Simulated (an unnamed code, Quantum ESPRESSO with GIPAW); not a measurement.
# 29Si and 17O NMR of SiO2, calculated

Aim: the magnetic shielding tensor of every site in SiO2 and the field gradients at its nuclei.

Calculated with Quantum ESPRESSO with GIPAW 8.0dev (patched build); DFT, PBEsol, plane-wave PAW (pslibrary 1.0.0 recipes), scalar-relativistic, GIPAW; a patched development version of the program.

## Step 1: The starting structure

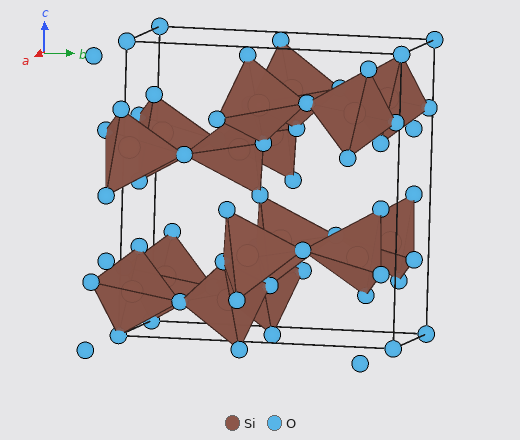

The starting structure, seen slightly off an axis (silicon brown, oxygen blue). 2×1×1 cells are drawn. Bonds to atoms that aren't drawn are left out. Some periodic images of atoms are drawn too.

The cell is a computed entry of the Materials Project; it need not be the form that is stable at ambient conditions.

This structure had its atoms relaxed beforehand (DFT, PBEsol, plane-wave PAW (pslibrary 1.0.0 recipes), Quantum ESPRESSO with GIPAW), starting from the database entry, since shieldings follow bond lengths closely.

## Step 2: Ground state

First the ground state. The response equations take the occupied wavefunctions as exact, so conv_thr is set much tighter than for an energy. No empty states are asked for: the response is solved without them. The mesh has a spacing of 0.45 Å⁻¹ at most. The PAW files were made with ld1.x from the pslibrary 1.0.0 recipes, with GIPAW reconstruction switched on.

File scf.in:

```
&control
  calculation = 'scf'
  prefix = 'x'
  outdir = './tmp/'
  pseudo_dir = './'
/
&system
  ibrav = 0
  nat = 24
  ntyp = 2
  ecutwfc = 55
  ecutrho = 330
  nbnd = 64
/
&electrons
  conv_thr = 1.0d-10
  mixing_beta = 0.7
  electron_maxstep = 100
/
ATOMIC_SPECIES
  Si 28.085 Si.pbesol-n-kjpaw_psl.1.0.0-gipaw.UPF
  O 15.999 O.pbesol-n-kjpaw_psl.1.0.0-gipaw.UPF
CELL_PARAMETERS angstrom
  4.71155729 0.00000000 0.00000000
  0.00000000 8.09259956 0.00000000
  0.00000000 0.00000000 8.53061019
ATOMIC_POSITIONS crystal
  Si 0.35612004 0.06275783 0.65957005
  Si 0.64387996 0.93724217 0.34042995
  Si 0.85612004 0.93724217 0.84042995
  Si 0.85612004 0.56275783 0.34042995
  Si 0.35612004 0.43724217 0.15957005
  Si 0.64387996 0.56275783 0.84042995
  Si 0.14387996 0.43724217 0.65957005
  Si 0.14387996 0.06275783 0.15957005
  O 0.50000000 0.00000000 0.50000000
  O -0.00000000 -0.00000000 -0.00000000
  O 0.08802753 0.94385746 0.69945446
  O 0.25000000 0.25000000 0.13875468
  O 0.50000000 0.50000000 -0.00000000
  O 0.91197247 0.44385746 0.80054554
  O 0.75000000 0.75000000 0.86124532
  O 0.75000000 0.75000000 0.36124532
  O 0.00000000 0.50000000 0.50000000
  O 0.91197247 0.05614254 0.30054554
  O 0.41197247 0.94385746 0.19945446
  O 0.08802753 0.55614254 0.19945446
  O 0.25000000 0.25000000 0.63875468
  O 0.41197247 0.55614254 0.69945446
  O 0.58802753 0.44385746 0.30054554
  O 0.58802753 0.05614254 0.80054554
K_POINTS automatic
  3 2 2 1 1 1
```

Run with:

```bash
mpirun -np 4 pw.x -nk 4 -in scf.in > scf.out
```

Output:

```text
using ibrav=0 with symmetry is DISCOURAGED, use correct ibrav instead

     suboptimal parallelization: some nodes have no k-points

     bravais-lattice index     =            0
     lattice parameter (alat)  =       8.9036  a.u.
     unit-cell volume          =    2194.9732 (a.u.)^3
     number of atoms/cell      =           24
     number of atomic types    =            2
     number of electrons       =       128.00
     number of Kohn-Sham states=           64
     kinetic-energy cutoff     =      55.0000  Ry
     charge density cutoff     =     330.0000  Ry
     scf convergence threshold =      1.0E-10
     mixing beta               =       0.7000
     number of iterations used =            8  plain     mixing
     Exchange-correlation= SLA-PW-PSX-PSC
                           (   1   4  10   8   0   0   0)
[...]
Si                4.00    28.08500     Si( 1.00)
     O                 6.00    15.99900     O ( 1.00)

      8 Sym. Ops., with inversion, found ( 6 have fractional translation)
[...]
number of k points=     2
[...]
Dense  grid:   222187 G-vectors     FFT dimensions: (  54,  90,  96)

     Smooth grid:   120871 G-vectors     FFT dimensions: (  48,  80,  80)

     Check: negative core charge=   -0.000003

     Initial potential from superposition of free atoms

     starting charge     127.9957, renormalised to     128.0000
     Starting wfcs are   96 randomized atomic wfcs

     Self-consistent Calculation

     iteration #  1     ecut=    55.00 Ry     beta= 0.70
     Davidson diagonalization with overlap
     ethr =  1.00E-02,  avg # of iterations =  2.0

     total energy              =   -1020.95690799 Ry
     estimated scf accuracy    <       7.48796031 Ry

     iteration #  2     ecut=    55.00 Ry     beta= 0.70
     Davidson diagonalization with overlap
     ethr =  5.85E-03,  avg # of iterations =  6.5

     total energy              =   -1025.72092982 Ry
     estimated scf accuracy    <       2.42470180 Ry

     iteration #  3     ecut=    55.00 Ry     beta= 0.70
     Davidson diagonalization with overlap
     ethr =  1.89E-03,  avg # of iterations =  4.0

     total energy              =   -1025.76424826 Ry
     estimated scf accuracy    <       0.84967851 Ry

[...]
total energy              =   -1026.35817584 Ry
[...]
iteration # 22     ecut=    55.00 Ry     beta= 0.70
     Davidson diagonalization with overlap
     ethr =  1.00E-12,  avg # of iterations =  3.0

     total energy              =   -1026.35817584 Ry
     estimated scf accuracy    <       0.00000001 Ry

     iteration # 23     ecut=    55.00 Ry     beta= 0.70
     Davidson diagonalization with overlap
     ethr =  1.00E-12,  avg # of iterations = 10.0

     End of self-consistent calculation
     [one-electron energies left out]

!    total energy              =   -1026.35817584 Ry
     total all-electron energy =     -7035.212128 Ry
     estimated scf accuracy    <          7.1E-11 Ry

     The total energy is the sum of the following terms:
     one-electron contribution =    -314.13188710 Ry
     hartree contribution      =     225.86365604 Ry
     xc contribution           =    -169.70290480 Ry
     ewald contribution        =    -345.24070978 Ry
     one-center paw contrib.   =    -423.14633020 Ry

     convergence has been achieved in  23 iterations
[...]
JOB DONE.
```

Elapsed: 2.9 min, on 4 MPI ranks of Arm Neoverse V1, shared host; peak memory 1.7 GiB; 11 min of CPU time.

It converged in 23 cycles to an estimated accuracy of 7e-11 Ry, on 2 irreducible k-points.

## Step 3: GIPAW: job nmr

The job finds the current that a weak uniform field induces (applied as a long wave, q_gipaw) and the field that this current makes at each nucleus. On atoms with p or d valence electrons much of the paramagnetic part arises close to the nucleus, where the PAW partial waves rebuild the true states. pawproj makes the reconstruction use the PAW data sets' own projectors.

File nmr.in:

```
&inputgipaw
  job = 'nmr'
  prefix = 'x'
  tmp_dir = './tmp/'
  restart_mode = 'from_scratch'
  verbosity = 'low'
  q_gipaw = 0.01
  spline_ps = .true.
  conv_threshold = 1.0d-11
  use_nmr_macroscopic_shape = .false.
  pawproj(1) = .true.
  pawproj(2) = .true.
/
```

Run with:

```bash
mpirun -np 4 gipaw.x -in nmr.in > nmr.out
```

Output:

```text
[banner, memory and clock lines left out]
[a note of our patched build left out]

     Parallelizing q-star over 1 images

     IMPORTANT: XC functional enforced from input :
     Exchange-correlation= PBESOL
                           (   1   4  10   8   0   0   0)
     Any further DFT definition will be discarded
     Please, verify this is what you really want

     Check: negative core charge=   -0.000003
[...]
alpha_pv=     38.2121 eV

     spline_ps is .false., expect some extrapolation errors

     q-space interpolation up to    66.00 Rydberg

     GIPAW job: nmr
     NMR macroscopic correction: no
[...]
Computing the magnetic susceptibility     isolve=0    ethr=  0.1000E-10
     Starting from scratch
     k-point #    1 of     2      pool #  1    cpu time:       2.3
[...]
End of magnetic susceptibility calculation

     f-sum rule (1st term):
          -120.5467          0.0000          0.0000
             0.0000       -120.5451          0.0000
             0.0000          0.0000       -120.5418

     f-sum rule (2nd term):
            -2.7650          0.0000          0.0000
             0.0000         -2.7707          0.0000
             0.0000          0.0000         -2.7725

     f-sum rule (should be  -123.3132):
          -123.3117          0.0000          0.0000
             0.0000       -123.3158          0.0000
             0.0000          0.0000       -123.3143

[... susceptibilities left out ...]
     Contributions to the NMR chemical shifts: -------------------------------

     Macroscopic shape contribution in ppm:                    0.00
             0.0000          0.0000          0.0000
             0.0000          0.0000          0.0000
             0.0000          0.0000          0.0000

     Core contribution in ppm:

     Atom  1  Si  pos: (  0.356120  0.107793  1.194199)  core sigma:         836.91
     Atom  2  Si  pos: (  0.643880  1.609813  0.616373)  core sigma:         836.91
     Atom  3  Si  pos: (  0.856120  1.609813  1.521658)  core sigma:         836.91
     Atom  4  Si  pos: (  0.856120  0.966596  0.616373)  core sigma:         836.91
     Atom  5  Si  pos: (  0.356120  0.751010  0.288913)  core sigma:         836.91
     Atom  6  Si  pos: (  0.643880  0.966596  1.521658)  core sigma:         836.91
     Atom  7  Si  pos: (  0.143880  0.751010  1.194199)  core sigma:         836.91
     Atom  8  Si  pos: (  0.143880  0.107793  0.288913)  core sigma:         836.91
     Atom  9  O   pos: (  0.500000  0.000000  0.905286)  core sigma:         270.50
     Atom 10  O   pos: ( -0.000000 -0.000000 -0.000000)  core sigma:         270.50
     Atom 11  O   pos: (  0.088028  1.621175  1.266412)  core sigma:         270.50
     Atom 12  O   pos: (  0.250000  0.429402  0.251225)  core sigma:         270.50
     Atom 13  O   pos: (  0.500000  0.858803  0.000000)  core sigma:         270.50
     Atom 14  O   pos: (  0.911972  0.762372  1.449445)  core sigma:         270.50
     Atom 15  O   pos: (  0.750000  1.288205  1.559346)  core sigma:         270.50
     Atom 16  O   pos: (  0.750000  1.288205  0.654060)  core sigma:         270.50
     Atom 17  O   pos: (  0.000000  0.858803  0.905286)  core sigma:         270.50
     Atom 18  O   pos: (  0.911972  0.096431  0.544159)  core sigma:         270.50
[...]
Atom 23  O   pos: (  0.588028  0.762372  0.544159)  core sigma:         270.50
     Atom 24  O   pos: (  0.588028  0.096431  1.449445)  core sigma:         270.50

     Bare contribution in ppm:

     Atom  1  Si  pos: (  0.356120  0.107793  1.194199)  bare sigma:         -26.74
[...]
Atom  2  Si  pos: (  0.643880  1.609813  0.616373)  bare sigma:         -26.74
[...]
Atom  3  Si  pos: (  0.856120  1.609813  1.521658)  bare sigma:         -26.74
[...]
Atom  4  Si  pos: (  0.856120  0.966596  0.616373)  bare sigma:         -26.74
[...]
Atom  5  Si  pos: (  0.356120  0.751010  0.288913)  bare sigma:         -26.74
[...]
Atom  6  Si  pos: (  0.643880  0.966596  1.521658)  bare sigma:         -26.74
[...]
Atom  7  Si  pos: (  0.143880  0.751010  1.194199)  bare sigma:         -26.74
[...]
Atom  8  Si  pos: (  0.143880  0.107793  0.288913)  bare sigma:         -26.74
[...]
Atom  9  O   pos: (  0.500000  0.000000  0.905286)  bare sigma:          61.67
[...]
Atom 10  O   pos: ( -0.000000 -0.000000 -0.000000)  bare sigma:          61.67
[...]
Atom 11  O   pos: (  0.088028  1.621175  1.266412)  bare sigma:          57.22
[...]
Atom 12  O   pos: (  0.250000  0.429402  0.251225)  bare sigma:          61.24
[...]
Atom 13  O   pos: (  0.500000  0.858803  0.000000)  bare sigma:          61.67
[...]
Atom 14  O   pos: (  0.911972  0.762372  1.449445)  bare sigma:          57.22
[...]
Atom 15  O   pos: (  0.750000  1.288205  1.559346)  bare sigma:          61.24
[...]
Atom 16  O   pos: (  0.750000  1.288205  0.654060)  bare sigma:          61.24
[...]
Atom 17  O   pos: (  0.000000  0.858803  0.905286)  para_oo sigma:          -2.20
[...]
Atom 18  O   pos: (  0.911972  0.096431  0.544159)  para_oo sigma:          -2.17
[...]
Atom 23  O   pos: (  0.588028  0.762372  0.544159)  para_oo sigma:          -2.17
[...]
Atom 24  O   pos: (  0.588028  0.096431  1.449445)  para_oo sigma:          -2.17
[...]
Paramagnetic US L_R Q_R contribution in ppm:

     Atom  1  Si  pos: (  0.356120  0.107793  1.194199)  para_lq sigma:           2.29
[...]
Atom  2  Si  pos: (  0.643880  1.609813  0.616373)  para_lq sigma:           2.29
[...]
Atom  3  Si  pos: (  0.856120  1.609813  1.521658)  para_lq sigma:           2.29
[...]
Atom  4  Si  pos: (  0.856120  0.966596  0.616373)  para_lq sigma:           2.29
[...]
Atom  5  Si  pos: (  0.356120  0.751010  0.288913)  para_lq sigma:           2.29
[...]
Atom  6  Si  pos: (  0.643880  0.966596  1.521658)  para_lq sigma:           2.29
[...]
Atom  7  Si  pos: (  0.143880  0.751010  1.194199)  para_lq sigma:           2.29
[...]
Atom  8  Si  pos: (  0.143880  0.107793  0.288913)  para_lq sigma:           2.29
[...]
Atom  9  O   pos: (  0.500000  0.000000  0.905286)  para_lq sigma:        -202.20
[...]
Atom 10  O   pos: ( -0.000000 -0.000000 -0.000000)  para_lq sigma:        -202.20
[...]
Atom 11  O   pos: (  0.088028  1.621175  1.266412)  para_lq sigma:        -202.97
[...]
Atom 12  O   pos: (  0.250000  0.429402  0.251225)  para_lq sigma:        -202.31
[...]
Atom 13  O   pos: (  0.500000  0.858803  0.000000)  para_lq sigma:        -202.20
[...]
Atom 14  O   pos: (  0.911972  0.762372  1.449445)  para_lq sigma:        -202.97
[...]
Atom 15  O   pos: (  0.750000  1.288205  1.559346)  para_lq sigma:        -202.31
[...]
Atom 16  O   pos: (  0.750000  1.288205  0.654060)  para_lq sigma:        -202.31
[...]
Atom 17  O   pos: (  0.000000  0.858803  0.905286)  para_lq sigma:        -202.20
[...]
Atom 18  O   pos: (  0.911972  0.096431  0.544159)  para_lq sigma:        -202.97
[...]
Atom 23  O   pos: (  0.588028  0.762372  0.544159)  para_lq sigma:        -202.97
[...]
Atom 24  O   pos: (  0.588028  0.096431  1.449445)  para_lq sigma:        -202.97
[...]
Total NMR chemical shifts in ppm: ---------------------------------------
     (adopting the Simpson convention for anisotropy and asymmetry)-----------

     Atom  1  Si  pos: (  0.356120  0.107793  1.194199)  Total sigma:         434.00
           435.8443          9.7451          6.9224
            -4.5983        433.8300         -5.7154
            -8.6004         -1.2690        432.3121

     Si      1    anisotropy:      7.28    eta:    0.9215
[...]
Atom  2  Si  pos: (  0.643880  1.609813  0.616373)  Total sigma:         434.00
[... its tensor is left out ...]
     Atom  3  Si  pos: (  0.856120  1.609813  1.521658)  Total sigma:         434.00
[... its tensor is left out ...]
     Atom  4  Si  pos: (  0.856120  0.966596  0.616373)  Total sigma:         434.00
[... its tensor is left out ...]
     Atom  5  Si  pos: (  0.356120  0.751010  0.288913)  Total sigma:         434.00
[... its tensor is left out ...]
     Atom  6  Si  pos: (  0.643880  0.966596  1.521658)  Total sigma:         434.00
[... its tensor is left out ...]
     Atom  7  Si  pos: (  0.143880  0.751010  1.194199)  Total sigma:         434.00
[... its tensor is left out ...]
     Atom  8  Si  pos: (  0.143880  0.107793  0.288913)  Total sigma:         434.00
[... its tensor is left out ...]
     Atom  9  O   pos: (  0.500000  0.000000  0.905286)  Total sigma:         215.60
           193.2884         -9.4660        -24.5702
           -11.9593        196.1805         25.2255
           -27.8457         23.5052        257.3290

     O       9    anisotropy:     89.96    eta:    0.0822
[...]
Atom 10  O   pos: ( -0.000000 -0.000000 -0.000000)  Total sigma:         215.60
[... its tensor is left out ...]
     Atom 11  O   pos: (  0.088028  1.621175  1.266412)  Total sigma:         200.16
           217.2537         21.0620        -27.7941
            21.3848        189.0188         -8.6463
           -28.5320         -8.1368        194.2122

     O      11    anisotropy:     67.38    eta:    0.2286
[...]
Atom 12  O   pos: (  0.250000  0.429402  0.251225)  Total sigma:         214.09
           185.8993         19.9733         -0.0000
            23.0868        270.0709          0.0000
            -0.0000          0.0000        186.2887

     O      12    anisotropy:     91.76    eta:    0.0912
[...]
Atom 13  O   pos: (  0.500000  0.858803  0.000000)  Total sigma:         215.60
[... its tensor is left out ...]
     Atom 14  O   pos: (  0.911972  0.762372  1.449445)  Total sigma:         200.16
[... its tensor is left out ...]
     Atom 15  O   pos: (  0.750000  1.288205  1.559346)  Total sigma:         214.09
[... its tensor is left out ...]
     Atom 16  O   pos: (  0.750000  1.288205  0.654060)  Total sigma:         214.09
[... its tensor is left out ...]
     Atom 17  O   pos: (  0.000000  0.858803  0.905286)  Total sigma:         215.60
[... its tensor is left out ...]
     Atom 18  O   pos: (  0.911972  0.096431  0.544159)  Total sigma:         200.16
[... its tensor is left out ...]
     Atom 19  O   pos: (  0.411972  1.621175  0.361127)  Total sigma:         200.16
[... its tensor is left out ...]
     Atom 20  O   pos: (  0.088028  0.955234  0.361127)  Total sigma:         200.16
[... its tensor is left out ...]
     Atom 21  O   pos: (  0.250000  0.429402  1.156511)  Total sigma:         214.09
[... its tensor is left out ...]
     Atom 22  O   pos: (  0.411972  0.955234  1.266412)  Total sigma:         200.16
[... its tensor is left out ...]
     Atom 23  O   pos: (  0.588028  0.762372  0.544159)  Total sigma:         200.16
[... its tensor is left out ...]
     Atom 24  O   pos: (  0.588028  0.096431  1.449445)  Total sigma:         200.16
[... its tensor is left out ...]
```

The job ended after 10 min (4 MPI ranks; peak memory 1.1 GiB).

The f-sum rule is met to 0.0026 of 123.3 (0.002 %). Converged shieldings require that this miss be small, but a small miss does not prove them.

From the symmetric part of each tensor, with principal values σ11 ≤ σ22 ≤ σ33: σ_iso is their mean, the span is σ33 − σ11 and the skew 3(σ_iso − σ22)/span. (gipaw.x prints an anisotropy in another convention.)

| site | atom no. | atoms in cell | σ_iso (ppm) | span (ppm) | skew |
| --- | --- | --- | --- | --- | --- |
| Si | 1 | 8 | 434.0 | 9.5 | 0.06 |
| O(1) | 9 | 4 | 215.6 | 92.4 | 0.89 |
| O(2) | 11 | 8 | 200.2 | 72.5 | 0.72 |
| O(3) | 12 | 4 | 214.1 | 94.5 | 0.88 |

The macroscopic shape term is switched off. For a spherical sample the valence susceptibility of this run would add about 8 ppm to every site, a rough estimate, since the susceptibility converges slowly and lacks part of the PAW terms. Differences within the crystal don't depend on it, but shieldings of different compounds can't be compared to better than a few ppm without it.

In this run the largest span is that of O(3) (site symmetry 2), with principal values 180.7, 186.3 and 275.3 ppm.

How the isotropic values are made up (ppm). The core part is that of the free atom's core; bare is the current of the smooth valence states; the last two are what the PAW spheres add to the diamagnetic and the paramagnetic current:

| site | core | bare | reconstruction, dia | reconstruction, para |
| --- | --- | --- | --- | --- |
| Si | 836.9 | -26.7 | 1.9 | -378.1 |
| O(1) | 270.5 | 61.7 | 18.8 | -135.3 |
| O(2) | 270.5 | 57.2 | 18.4 | -145.9 |
| O(3) | 270.5 | 61.2 | 18.7 | -136.4 |

[end of part 1 of 2]

[Banner, clock, file and message-heading lines were taken out of the pw.x and gipaw.x logs.]

[Logs are printed without paths, hosts, clocks, repeated set-up lines and the standing remarks that a program may print on its own settings, such as how far it seeks lower states.]

[Hosts, paths, dates, database ids (printed as entryN), source tags and the programs' standing remarks are cut or masked in the printed files.]

[Where no reference line passes its bar on scatter, no shift is given, so a measured shift of this compound may stand uncompared.]
